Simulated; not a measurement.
# ZnPb2N2: one candidate structure, part 2 of 4

Aim: relax ZnPb2N2 from this start, LiCu2P2 type (I4/mmm, No. 139), and see where it ends.

DFT PBE, scalar-relativistic, plane waves, PAW. The steps go on from the part before.

**3. Rough relaxation on the coarse mesh (candidate A)**

input.yaml: that of step 2 with these lines changed.

```diff
@@ -24 +24,6 @@
   eigenvalues: true
+relax:
+  adjacent_minimum: "off"
+  f_tol: 0.04
+  max_steps: 70
+  cell: { stress_tol: 0.4 }
```

The run is started by

```sh
> dft run input.yaml --threads 1 --pin off --max-ram 2560MiB --backend cpu --events-out ev --progress --plain --runs-dir out
```

Log:

```text
Warning: RAYON_NUM_THREADS=1 ignored (pool sized by the plan → 1); use --threads N
basis.fft_grid_basis auto: the FFT boxes are laid along the combinations [[1, 0, 1], [0, 1, 1], [0, 0, 1]] of the cell's own vectors, 4.445, 4.445 and 6.300 Å long. The dense box has 30×30×45 points. Along the cell's own vectors, as sized, it would have 45×45×45, 2.25 times as many. Of the 16 symmetry operations that the crystal satisfies within crystal.symmetry.tolerance (time reversal apart; of a slab, those that keep its plane) the dense box along the cell's own vectors carries 16, and the one as laid loses 12 of those. basis.fft_grid_basis: typed keeps the cell's own vectors: state it where this run's energies or levels are differenced outside the engine with another run's, or held beside a run that keeps those vectors.
Engine: dft, x86_64-unknown-linux-gnu
Pseudopotentials: kind: paw
Pseudopotential: Zn, paw, valence charge 12, recommended cutoff 420 eV (normal), Zn.paw
Pseudopotential: Pb, paw, valence charge 14, recommended cutoff 420 eV (normal), Pb.paw
Pseudopotential: N, paw, valence charge 5, recommended cutoff 420 eV (normal), N.paw
Functional definition: PBE
  parameter kappa = 0.804
  parameter beta = 0.06672455060314922
  exchange = pbe_x(kappa = kappa, mu = beta*pi^2/3)
  correlation = pbe_c(beta = beta)
Crystal: 5 atoms, lattice volume = 107.883 Å³
Basis set: ecut = 420 eV, 2131 PW (Γ), FFT grids on a1+a3, a2+a3, a3, exchange–correlation on 60×60×90 points (8 copies of the dense FFT grid, shifted against one another)
Bands: 30, of which v1, the nominal top of the filled ones, is band 25 counted from 1 (24 counted from 0)
Symmetry: 16 space group operations
Space group: I4/mmm (ITA 139), of the structure as read, at distance tolerance 4.8e-5 Å
k-points: 30 of 216
Non-local potential: Zn, projectors of the file, l = 0: 2, l = 1: 2, l = 2: 3, l = 3: 1
Non-local potential: Pb, projectors of the file, l = 0: 2, l = 1: 2, l = 2: 2, l = 3: 2
Non-local potential: N, projectors of the file, l = 0: 2, l = 1: 2, l = 2: 1
PAW form: soft (Blöchl's): semilocal exchange-correlation on the pseudo side does not see the compensation charge
PAW one-centre angular grid: Zn, 590 points (default); XC on 64 Gauss nodes
PAW one-centre angular grid: Pb, 590 points (default); XC on 64 Gauss nodes
PAW one-centre angular grid: N, 110 points (default); XC on 64 Gauss nodes
Initial density: superposition of atomic densities (neutral atoms: chi_scale 0, normalization atom), corrected by the library's trained network
Initial wavefunctions: pseudopotential atomic-orbital guess
Functional: x = pbe(κ = 0.804, μ = 0.2195149727645171), c = pbe(β = 0.06672455060314922)
SCF iter   1: F=—  HF=-27892.548547 eV  |F-HF|=—  |Δ(HF+E_count)|=         —  Δρ=6.79e-3  dr2=4.91e-2  ethr=1.77e-3  ⟨swp⟩=7.0  Hψ=4117  notcnv=0
preconditioner: auto → LDOS  [metal: Δε(μ)=0.021 eV  Ē_g=12.187 eV  σ=0.100 eV  W_gap=0.12  n_scr=32 (ndim 8)  ℏωp=25.3 eV  f_vac=0.010  D(μ)=2.21/eV (n_scr^D=10)  β→1.0]
SCF iter   2: F=—  HF=-27892.540372 eV  |F-HF|=—  |Δ(HF+E_count)|=   8.18e-3  Δρ=3.27e-3  dr2=5.60e-3  ethr=9.82e-5  ⟨swp⟩=2.0  Hψ=1528  notcnv=0  defer=2
preconditioner: auto → Kerker (q_TF=auto, 2.400 Å⁻¹)  [metal: Δε(μ)=0.005 eV  Ē_g=12.126 eV  σ=0.100 eV  W_gap=0.03  n_scr=32 (ndim 8)  ℏωp=25.3 eV  f_vac=0.010  D(μ)=2.34/eV (n_scr^D=10)  β→0.5]
SCF iter   3: F=—  HF=-27892.538785 eV  |F-HF|=—  |Δ(HF+E_count)|=   1.59e-3  Δρ=7.85e-4  dr2=7.07e-4  ethr=1.12e-5  ⟨swp⟩=2.0  Hψ=1204  notcnv=0  defer=3
SCF iter   4: F=—  HF=-27892.538443 eV  |F-HF|=—  |Δ(HF+E_count)|=   3.42e-4  Δρ=3.37e-4  dr2=1.54e-4  ethr=1.41e-6  ⟨swp⟩=2.0  Hψ=1172  notcnv=0  defer=2
SCF iter   5: F=—  HF=-27892.538433 eV  |F-HF|=—  |Δ(HF+E_count)|=   9.95e-6  Δρ=7.28e-5  dr2=9.77e-6  ethr=3.08e-7  ⟨swp⟩=2.0  Hψ=1063  notcnv=0  defer=1
SCF iter   6: F=—  HF=-27892.538391 eV  |F-HF|=—  |Δ(HF+E_count)|=   4.22e-5  Δρ=1.57e-5  dr2=5.33e-7  ethr=1.95e-8  ⟨swp⟩=2.0  Hψ=1212  notcnv=0  defer=1
SCF iter   7: F=-27892.538391 eV  HF=-27892.538391 eV  |F-HF|=5.57e-10  |Δ(HF+E_count)|=   7.22e-8  Δρ=6.57e-6  dr2=6.15e-8  ethr=2.00e-10  ⟨swp⟩=7.8  Hψ=4349  notcnv=0
SCF 1 converged in 7 iterations: F = -27892.538391 eV  dr2 = 6.15e-8
relax step   1: F+E_penalty+E_count = -27892.53839110 eV  Δ(F+E_penalty+E_count) = +0.000e0 eV  max|allowed force component| = 5.565e-1 eV/Å  Δτ_max = 0.0000 Å  P = -3.301 GPa  Ω = 107.883 Å³  (7 SCF iters, dr2 threshold 1.00e-7 eV, accepted)
Crystal: 5 atoms, lattice volume = 104.053 Å³
Basis set: ecut = 420 eV, 2025 PW (Γ), FFT grids on a1+a3, a2+a3, a3, exchange–correlation on 60×60×90 points (8 copies of the dense FFT grid, shifted against one another)
Initial density: handed on by an earlier stage of this run
Initial wavefunctions: those handed on with the density
iter 1 solved again at ethr=1.01e-4 eV; its pass at ethr=3.10e-3 eV (dr2=5.03e-2 eV) is discarded
SCF iter   1: F=—  HF=-27892.947602 eV  |F-HF|=—  |Δ(HF+E_count)|=         —  Δρ=7.61e-3  dr2=5.02e-2  ethr=1.01e-4  ⟨swp⟩=1.4  Hψ=5469  notcnv=0
preconditioner: auto → Kerker (q_TF=auto, 2.415 Å⁻¹)  [metal: Δε(μ)=0.015 eV  Ē_g=12.270 eV  σ=0.100 eV  W_gap=0.09  n_scr=30 (ndim 8)  ℏωp=25.7 eV  f_vac=0.005  D(μ)=2.85/eV (n_scr^D=14)]
SCF iter   2: F=—  HF=-27892.942898 eV  |F-HF|=—  |Δ(HF+E_count)|=   4.70e-3  Δρ=3.81e-3  dr2=1.18e-2  ethr=1.00e-4  ⟨swp⟩=1.4  Hψ=915  notcnv=0
SCF iter   3: F=—  HF=-27892.942176 eV  |F-HF|=—  |Δ(HF+E_count)|=   7.22e-4  Δρ=8.22e-4  dr2=1.07e-3  ethr=2.35e-5  ⟨swp⟩=2.1  Hψ=1217  notcnv=0
SCF iter   4: F=—  HF=-27892.942259 eV  |F-HF|=—  |Δ(HF+E_count)|=   8.29e-5  Δρ=9.07e-4  dr2=5.77e-4  ethr=2.13e-6  ⟨swp⟩=3.0  Hψ=1357  notcnv=0
SCF iter   5: F=—  HF=-27892.942063 eV  |F-HF|=—  |Δ(HF+E_count)|=   1.96e-4  Δρ=3.53e-4  dr2=1.30e-4  ethr=1.15e-6  ⟨swp⟩=2.0  Hψ=1057  notcnv=0
SCF iter   6: F=—  HF=-27892.941992 eV  |F-HF|=—  |Δ(HF+E_count)|=   7.15e-5  Δρ=7.41e-5  dr2=1.33e-5  ethr=2.61e-7  ⟨swp⟩=2.1  Hψ=1246  notcnv=0
SCF iter   7: F=—  HF=-27892.941992 eV  |F-HF|=—  |Δ(HF+E_count)|=   7.60e-7  Δρ=2.01e-5  dr2=9.18e-7  ethr=2.67e-8  ⟨swp⟩=2.0  Hψ=1382  notcnv=0
SCF iter   8: F=-27892.941993 eV  HF=-27892.941993 eV  |F-HF|=2.81e-8  |Δ(HF+E_count)|=   2.00e-7  Δρ=5.42e-6  dr2=7.37e-8  ethr=1.00e-9  ⟨swp⟩=7.5  Hψ=4674  notcnv=0
SCF 2 converged in 8 iterations: F = -27892.941993 eV  dr2 = 7.37e-8
relax step   2: F+E_penalty+E_count = -27892.94199258 eV  Δ(F+E_penalty+E_count) = -4.036e-1 eV  max|allowed force component| = 5.390e-1 eV/Å  Δτ_max = 0.0730 Å  P = -1.741 GPa  Ω = 104.053 Å³  energy of the carried Pulay correction = +4.430e-3 eV  (8 SCF iters, dr2 threshold 5.00e-7 eV, accepted)
Crystal: 5 atoms, lattice volume = 101.731 Å³
Basis set: ecut = 420 eV, 1969 PW (Γ), FFT grids on a1+a3, a2+a3, a3, exchange–correlation on 60×60×90 points (8 copies of the dense FFT grid, shifted against one another)
iter 1 solved again at ethr=1.72e-4 eV; its pass at ethr=3.10e-3 eV (dr2=8.59e-2 eV) is discarded
SCF iter   1: F=—  HF=-27893.315352 eV  |F-HF|=—  |Δ(HF+E_count)|=         —  Δρ=9.98e-3  dr2=8.57e-2  ethr=1.72e-4  ⟨swp⟩=1.7  Hψ=6250  notcnv=0
preconditioner: auto → Kerker (q_TF=auto, 2.424 Å⁻¹)  [metal: Δε(μ)=0.096 eV  Ē_g=12.373 eV  σ=0.100 eV  W_gap=0.49  n_scr=30 (ndim 8)  ℏωp=26.0 eV  f_vac=0.004  D(μ)=1.31/eV (n_scr^D=10)]
SCF iter   2: F=—  HF=-27893.305666 eV  |F-HF|=—  |Δ(HF+E_count)|=   9.69e-3  Δρ=5.05e-3  dr2=2.28e-2  ethr=1.71e-4  ⟨swp⟩=1.6  Hψ=939  notcnv=0
SCF iter   3: F=—  HF=-27893.303811 eV  |F-HF|=—  |Δ(HF+E_count)|=   1.85e-3  Δρ=1.38e-3  dr2=2.12e-3  ethr=4.56e-5  ⟨swp⟩=2.0  Hψ=1387  notcnv=0
SCF iter   4: F=—  HF=-27893.304366 eV  |F-HF|=—  |Δ(HF+E_count)|=   5.55e-4  Δρ=1.44e-3  dr2=1.43e-3  ethr=4.23e-6  ⟨swp⟩=3.0  Hψ=1578  notcnv=0
SCF iter   5: F=—  HF=-27893.303543 eV  |F-HF|=—  |Δ(HF+E_count)|=   8.23e-4  Δρ=5.58e-4  dr2=3.44e-4  ethr=2.87e-6  ⟨swp⟩=3.0  Hψ=1427  notcnv=0
SCF iter   6: F=—  HF=-27893.303520 eV  |F-HF|=—  |Δ(HF+E_count)|=   2.30e-5  Δρ=1.50e-4  dr2=3.83e-5  ethr=6.87e-7  ⟨swp⟩=2.0  Hψ=1583  notcnv=0
SCF iter   7: F=—  HF=-27893.303517 eV  |F-HF|=—  |Δ(HF+E_count)|=   2.38e-6  Δρ=4.56e-5  dr2=4.90e-6  ethr=7.66e-8  ⟨swp⟩=2.1  Hψ=1401  notcnv=0
SCF iter   8: F=-27893.303517 eV  HF=-27893.303518 eV  |F-HF|=2.01e-7  |Δ(HF+E_count)|=   3.36e-8  Δρ=1.72e-5  dr2=4.06e-7  ethr=1.00e-9  ⟨swp⟩=7.7  Hψ=5991  notcnv=0
SCF 3 converged in 8 iterations: F = -27893.303517 eV  dr2 = 4.06e-7
relax step   3: F+E_penalty+E_count = -27893.30351730 eV  Δ(F+E_penalty+E_count) = -3.615e-1 eV  max|allowed force component| = 6.034e-1 eV/Å  Δτ_max = 0.1143 Å  P = -1.077 GPa  Ω = 101.731 Å³  energy of the carried Pulay correction = +7.194e-3 eV  (8 SCF iters, dr2 threshold 5.00e-7 eV, accepted)
[... from here on, the SCF cycles and remarks between the steps are left out ...]
relax step   4: F+E_penalty+E_count = -27893.50016565 eV  Δ(F+E_penalty+E_count) = -1.966e-1 eV  max|allowed force component| = 2.036e-1 eV/Å  Δτ_max = 0.1961 Å  P = +1.639 GPa  Ω = 98.938 Å³  energy of the carried Pulay correction = +1.060e-2 eV  (8 SCF iters, dr2 threshold 5.00e-7 eV, accepted)
relax step   5: F+E_penalty+E_count = -27893.54848986 eV  Δ(F+E_penalty+E_count) = -4.832e-2 eV  max|allowed force component| = 1.174e-1 eV/Å  Δτ_max = 0.1746 Å  P = -0.799 GPa  Ω = 104.501 Å³  energy of the carried Pulay correction = +3.903e-3 eV  (7 SCF iters, dr2 threshold 5.00e-7 eV, accepted)
relax step   6: F+E_penalty+E_count = -27893.56861389 eV  Δ(F+E_penalty+E_count) = -2.012e-2 eV  max|allowed force component| = 6.503e-2 eV/Å  Δτ_max = 0.0514 Å  P = +0.149 GPa  Ω = 104.250 Å³  energy of the carried Pulay correction = +4.198e-3 eV  (7 SCF iters, dr2 threshold 5.00e-7 eV, accepted)
relax step   7: F+E_penalty+E_count = -27893.60085554 eV  Δ(F+E_penalty+E_count) = -3.224e-2 eV  max|allowed force component| = 1.653e-1 eV/Å  Δτ_max = 0.1998 Å  P = +2.735 GPa  Ω = 106.818 Å³  energy of the carried Pulay correction = +1.216e-3 eV  (8 SCF iters, dr2 threshold 5.00e-7 eV, accepted)
relax step   8: F+E_penalty+E_count = -27893.62631768 eV  Δ(F+E_penalty+E_count) = -2.546e-2 eV  max|allowed force component| = 9.550e-2 eV/Å  Δτ_max = 0.0148 Å  P = +1.739 GPa  Ω = 108.524 Å³  energy of the carried Pulay correction = -7.259e-4 eV  (6 SCF iters, dr2 threshold 5.00e-7 eV, accepted)
relax step   9: F+E_penalty+E_count = -27893.67544289 eV  Δ(F+E_penalty+E_count) = -4.913e-2 eV  max|allowed force component| = 2.891e-2 eV/Å  Δτ_max = 0.0280 Å  P = +0.378 GPa  Ω = 115.170 Å³  energy of the carried Pulay correction = -8.007e-3 eV  (6 SCF iters, dr2 threshold 5.00e-7 eV, accepted)
relax step  10: F+E_penalty+E_count = -27893.71437788 eV  Δ(F+E_penalty+E_count) = -3.893e-2 eV  max|allowed force component| = 1.600e-1 eV/Å  Δτ_max = 0.0937 Å  P = +0.404 GPa  Ω = 121.380 Å³  energy of the carried Pulay correction = -1.443e-2 eV  (6 SCF iters, dr2 threshold 5.00e-7 eV, accepted)
relax step  11: F+E_penalty+E_count = -27893.79028429 eV  Δ(F+E_penalty+E_count) = -7.591e-2 eV  max|allowed force component| = 5.804e-2 eV/Å  Δτ_max = 0.1937 Å  P = +0.542 GPa  Ω = 129.010 Å³  energy of the carried Pulay correction = -2.187e-2 eV  (7 SCF iters, dr2 threshold 5.00e-7 eV, accepted)
relax step  12: F+E_penalty+E_count = -27893.77109893 eV  Δ(F+E_penalty+E_count) = +1.919e-2 eV  max|allowed force component| = 1.287e-1 eV/Å  Δτ_max = 0.1893 Å  P = -0.419 GPa  Ω = 138.483 Å³  energy of the carried Pulay correction = -3.047e-2 eV  (7 SCF iters, dr2 threshold 5.00e-7 eV, rejected (line search))
relax step  13: F+E_penalty+E_count = -27893.79777673 eV  Δ(F+E_penalty+E_count) = -7.492e-3 eV  max|allowed force component| = 1.093e-3 eV/Å  Δτ_max = 0.0688 Å  P = +0.060 GPa  Ω = 133.298 Å³  energy of the carried Pulay correction = -2.584e-2 eV  (8 SCF iters, accepted)
relax step  14: F+E_penalty+E_count = -27893.86947182 eV  Δ(F+E_penalty+E_count) = -7.170e-2 eV  max|allowed force component| = 8.693e-4 eV/Å  Δτ_max = 0.0000 Å  P = +0.683 GPa  Ω = 133.298 Å³  stress off target by 9.80e-1 GPa  SCF on the basis re-selected at this cell (its energy is not comparable with the rows above)  (7 SCF iters)
relax step  15: F+E_penalty+E_count = -27893.88289538 eV  Δ(F+E_penalty+E_count) = -1.342e-2 eV  max|allowed force component| = 1.225e-2 eV/Å  Δτ_max = 0.0188 Å  P = +0.427 GPa  Ω = 136.738 Å³  energy of the carried Pulay correction = -3.726e-3 eV  (6 SCF iters, dr2 threshold 5.00e-7 eV, accepted)
relax step  16: F+E_penalty+E_count = -27893.89367315 eV  Δ(F+E_penalty+E_count) = -1.078e-2 eV  max|allowed force component| = 4.555e-3 eV/Å  Δτ_max = 0.0379 Å  P = +0.219 GPa  Ω = 141.834 Å³  energy of the carried Pulay correction = -1.049e-2 eV  (6 SCF iters, dr2 threshold 5.00e-7 eV, accepted)
relax step  17: F+E_penalty+E_count = -27893.89003114 eV  Δ(F+E_penalty+E_count) = +3.642e-3 eV  max|allowed force component| = 6.200e-3 eV/Å  Δτ_max = 0.0421 Å  P = +0.067 GPa  Ω = 148.406 Å³  energy of the carried Pulay correction = -2.187e-2 eV  (7 SCF iters, dr2 threshold 4.48e-7 eV, accepted)
Basis set: ecut = 420 eV, 2895 PW (Γ), FFT grids on a1+a3, a2+a3, a3, exchange–correlation on 64×64×100 points (8 copies of the dense FFT grid, shifted against one another)
iter 1 solved again at ethr=4.33e-7 eV; its pass at ethr=3.10e-3 eV (dr2=2.16e-4 eV) is discarded
SCF iter   1: F=—  HF=-27893.911441 eV  |F-HF|=—  |Δ(HF+E_count)|=         —  Δρ=8.61e-4  dr2=2.04e-4  ethr=4.33e-7  ⟨swp⟩=3.5  Hψ=6675  notcnv=0
preconditioner: auto → LDOS  [metal: Δε(μ)=0.021 eV  Ē_g=12.368 eV  σ=0.100 eV  W_gap=0.11  n_scr=32 (ndim 8)  ℏωp=21.6 eV  f_vac=0.203  D(μ)=3.47/eV (n_scr^D=24)  β→1.0]
SCF iter   2: F=—  HF=-27893.923545 eV  |F-HF|=—  |Δ(HF+E_count)|=   1.21e-2  Δρ=1.62e-4  dr2=1.91e-5  ethr=4.09e-7  ⟨swp⟩=2.0  Hψ=1356  notcnv=0
SCF iter   3: F=—  HF=-27893.923539 eV  |F-HF|=—  |Δ(HF+E_count)|=   5.77e-6  Δρ=1.92e-5  dr2=2.45e-7  ethr=3.82e-8  ⟨swp⟩=2.0  Hψ=1349  notcnv=0
SCF iter   4: F=—  HF=-27893.923541 eV  |F-HF|=—  |Δ(HF+E_count)|=   1.10e-6  Δρ=4.51e-6  dr2=2.61e-8  ethr=4.90e-10  ⟨swp⟩=2.0  Hψ=1656  notcnv=0
SCF iter   5: F=—  HF=-27893.923541 eV  |F-HF|=—  |Δ(HF+E_count)|=   9.18e-9  Δρ=2.22e-6  dr2=6.63e-9  ethr=6.40e-12  ⟨swp⟩=6.9  Hψ=4363  notcnv=0
SCF iter   6: F=-27893.923541 eV  HF=-27893.923541 eV  |F-HF|=3.70e-9  |Δ(HF+E_count)|=  8.95e-10  Δρ=1.58e-6  dr2=2.86e-9  ethr=6.40e-12  ⟨swp⟩=5.0  Hψ=3109  notcnv=0
SCF 18 converged in 6 iterations: F = -27893.923541 eV  dr2 = 2.86e-9
relax step  18: F+E_penalty+E_count = -27893.92354055 eV  Δ(F+E_penalty+E_count) = -3.351e-2 eV  max|allowed force component| = 3.817e-3 eV/Å  Δτ_max = 0.0000 Å  P = +0.167 GPa  Ω = 148.406 Å³  stress off target by 3.23e-1 GPa  SCF on the basis re-selected at this cell (its energy is not comparable with the rows above)  (6 SCF iters)
basis re-selected at this cell: Δ(F+E_penalty+E_count) = -3.351e-2 eV, ΔP = +0.100 GPa vs the last step (what re-selecting the basis moved, of the pressure what is left beyond the Pulay correction that the steps carried, after the strain that the cell walked since its last selection, with what the two solves' SCF thresholds leave and, on support functions, any second-order correction that the steps lacked; it is no measure of the basis error at this ecutwfc). The dense FFT grid was sized anew with the basis: this SCF ran on 32×32×50 points, the steps before it on 32×32×48, so part of this shift can come from that change (see relax.cell in the input reference). This SCF's stress stands 3.23e-1 GPa from its target on what of the cell is left free (relax.cell.stress_tol is 4.00e-1 GPa) and its largest allowed force component is 3.82e-3 eV/Å (relax.f_tol is 4.00e-2 eV/Å): within both
SCF converged after 6 iterations
Free energy (F): -27893.923541 eV
Harris-Foulkes:  -27893.923541 eV  (|F-HF|=3.70e-9)
Internal energy: -27893.906197 eV  (E = F + TS)
E sigma→0 (E₀):  -27893.914869 eV
Entropy (-TS):   -0.017343 eV (-3.469 meV/atom)
Fermi energy:    4.650051 eV
--- Per-component energies (eV) ---
  E_band       = -278.110060
  E_kinetic    = 955.985591
  E_local      = -6159.987514  (includes V_loc(G=0)·N_el)
  E_nonlocal   = 1407.807256
  E_hartree    = 2541.215488
  E_xc         = -692.134831
  E_vxc        = -460.166603  (∫ρ·V_xc dr)
  E_paw        = -22893.128253  (= ΣΔE_a)
  E_vpaw       = -1104.178514  (= ΣTr[D̂ρ^β])
  E_aug_tail   = -0.000084  (compensation charges beyond the density's cutoff)
  E_ewald      = -3053.663851
  E_smearing   = -0.017343  (= −TS)
  E_closure    = 0.000000  (closes the sum)
  Σ components = -27893.923541   (vs F -27893.923541, Δ=0.00e0)
--- Forces (eV/Å), atoms counted from 1 ---
  atom   1  Zn     0.00000000     0.00000000    -0.00000000
  atom   2  Pb    -0.00000000    -0.00000000     0.00000000
  atom   3  Pb    -0.00000000     0.00000000     0.00000000
  atom   4  N      0.00000000     0.00000000     0.00381697
  atom   5  N      0.00000000     0.00000000    -0.00381697
  max |Σ_I F_I| component: 3.69e-18 eV/Å
--- Stress (GPa, compression-positive) ---
        0.088395       0.000000       0.000000
        0.000000       0.088395      -0.000000
        0.000000      -0.000000       0.322931
  P = ⅓ Tr σ = 0.1666 GPa (1.666 kbar)
--- Band table (eV; the first three rows and the last of 30) ---
  k-point 0: bands = ["-12.9188", "-12.7628", "-12.3735", "-12.2595", "-12.2595", "-12.1857", "-12.1409", "-12.1409", "-11.9473", "-11.7965", "-9.8164", "-6.9302", "-1.5918", "-1.5771", "-1.5771", "-1.5710", "-1.5681", "-1.3107", "-0.5585", "-0.4434", "-0.4434", "1.2641", "2.1290", "2.1290", "2.2968", "3.6300", "6.8294", "7.3008", "8.6192", "8.6192"]
  k-point 1: bands = ["-12.7726", "-12.6576", "-12.3079", "-12.2670", "-12.2270", "-12.2246", "-12.1791", "-12.1368", "-12.0075", "-11.8757", "-9.6531", "-7.4432", "-2.9429", "-1.7861", "-1.5853", "-1.5753", "-1.5705", "-1.5648", "-1.5611", "0.2745", "1.7544", "1.9609", "2.1630", "2.4654", "3.2149", "3.8740", "6.2071", "6.6925", "8.0177", "9.4691"]
  k-point 2: bands = ["-12.4946", "-12.4262", "-12.3484", "-12.2933", "-12.2493", "-12.1630", "-12.1291", "-12.1241", "-12.1225", "-11.9860", "-9.1899", "-8.3725", "-4.0736", "-3.5704", "-1.5785", "-1.5765", "-1.5717", "-1.5674", "-1.5623", "1.7703", "2.3828", "3.0648", "3.1353", "3.4976", "5.0447", "5.3086", "5.3160", "6.1413", "7.3525", "7.7581"]
  k-point 29: bands = ["-12.9189", "-12.7628", "-12.3735", "-12.2594", "-12.2594", "-12.1858", "-12.1409", "-12.1409", "-11.9473", "-11.7965", "-9.8134", "-6.9308", "-1.6132", "-1.5728", "-1.5708", "-1.5708", "-1.5681", "-1.2918", "-0.4744", "-0.4570", "-0.4570", "0.5464", "2.1300", "2.1300", "3.3505", "3.6514", "7.5719", "7.5864", "8.1652", "8.7971"]
--- Relaxed structure (16 steps of the walk, 15 accepted, 2 SCFs on fresh bases) ---
  F+E_penalty+E_count = -27893.92354055 eV   max|allowed force component| = 3.817e-3 eV/Å   (the final SCF, on the basis selected at the relaxed cell)
  cell:  # Å, volume = 148.4059 Å³
    - [-2.3678199240575166, 2.3678199240575166, 6.617500263481615]
    - [2.3678199240575166, -2.3678199240575166, 6.617500263481615]
    - [2.3678199240575166, 2.3678199240575166, -6.617500263481615]
  atoms:
    - { symbol: Zn, position: [1.080153893768685e-18, 1.0801538937686852e-18, 5.796907815281202e-35] }
    - { symbol: Pb, position: [0.75, 0.24999999999999997, 0.5] }
    - { symbol: Pb, position: [0.24999999999999997, 0.75, 0.5] }
    - { symbol: N, position: [0.27103417217326115, 0.27103417217326115, 4.028598074725442e-34] }
    - { symbol: N, position: [0.7289658278267389, 0.7289658278267389, 1.5987548134450126e-34] }
```

It took 2 min on 1 thread of Intel Xeon Platinum 8375C at 2.90GHz (Ice Lake), shared host; peak memory 0.5 GiB.

Relaxation path:

| step | energy from step 1 (eV/cell) | largest force component (eV/Å) | pressure (GPa) | volume (Å³) |
| --- | --- | --- | --- | --- |
| 1 | 0.0000 | 0.5565 | -3.30 | 107.88 |
| 2 | -0.4036 | 0.5390 | -1.74 | 104.05 |
| 3 | -0.7651 | 0.6034 | -1.08 | 101.73 |
| 4 | -0.9618 | 0.2036 | 1.64 | 98.94 |
| 5 | -1.0101 | 0.1174 | -0.80 | 104.50 |
| 6 | -1.0302 | 0.0650 | 0.15 | 104.25 |
| 7 | -1.0625 | 0.1653 | 2.73 | 106.82 |
| 8 | -1.0879 | 0.0955 | 1.74 | 108.52 |
| 9 | -1.1371 | 0.0289 | 0.38 | 115.17 |
| 10 | -1.1760 | 0.1600 | 0.40 | 121.38 |
| 11 | -1.2519 | 0.0580 | 0.54 | 129.01 |
| 12 | -1.2327 | 0.1287 | -0.42 | 138.48 |
| 13 | -1.2594 | 0.0011 | 0.06 | 133.30 |
| 14 | -1.3311 | 0.0009 | 0.68 | 133.30 |
| 15 | -1.3445 | 0.0123 | 0.43 | 136.74 |
| 16 | -1.3553 | 0.0046 | 0.22 | 141.83 |
| 17 | -1.3516 | 0.0062 | 0.07 | 148.41 |
| 18 | -1.3852 | 0.0038 | 0.17 | 148.41 |

Step 1 is the start. Steps 14, 18 each repeat the geometry before them on a plane-wave basis chosen anew, so the energy can jump there without any move. Step 12 was tried and not accepted. The walk judges its steps with a correction for the finite basis (Pulay term) that this column leaves out, so accepted steps can climb here and lower ones be refused.

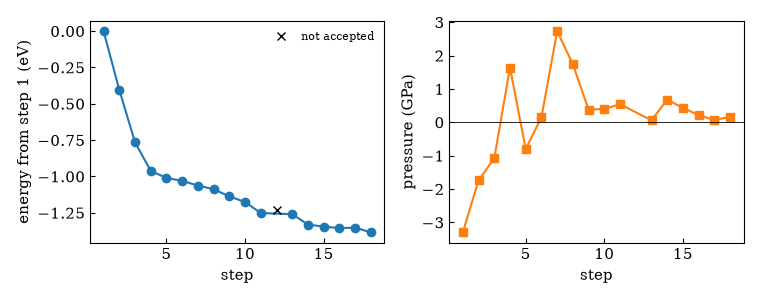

Energy and pressure along the relaxation.

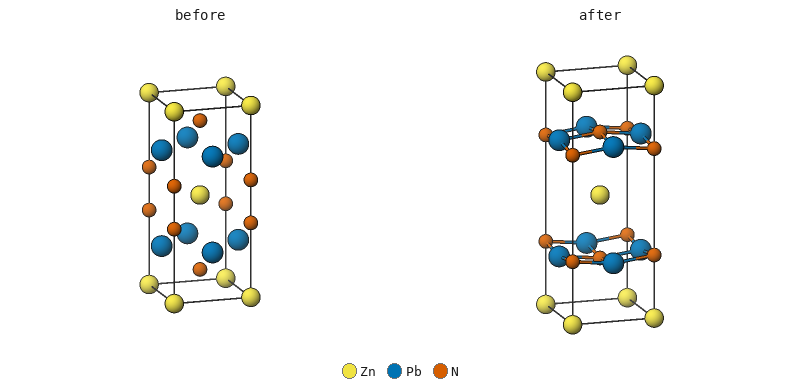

The structure before (left) and after (right) the relaxation, drawn at the same scale.

Lengths and angles in the start's conventional setting:

|  | before | after | change |
| --- | --- | --- | --- |
| a (Å) | 4.445 | 4.736 | +6.5 % |
| b (Å) | 4.445 | 4.736 | +6.5 % |
| c (Å) | 10.921 | 13.235 | +21.2 % |
| volume (Å³/atom) | 21.58 | 29.68 | +37.6 % |
| shortest distance (Å) | 2.446 | 2.384 | -2.5 % |
| space group (0.01 Å) | I4/mmm | I4/mmm | same |

The end holds layers, chains or molecules that no bond joins, and this functional has no dispersion term, so the space between them comes out too large.

The run keeps the 16 symmetry operations of the start, so it could not have lowered the symmetry.

(Part 2 of 4 ends here.)
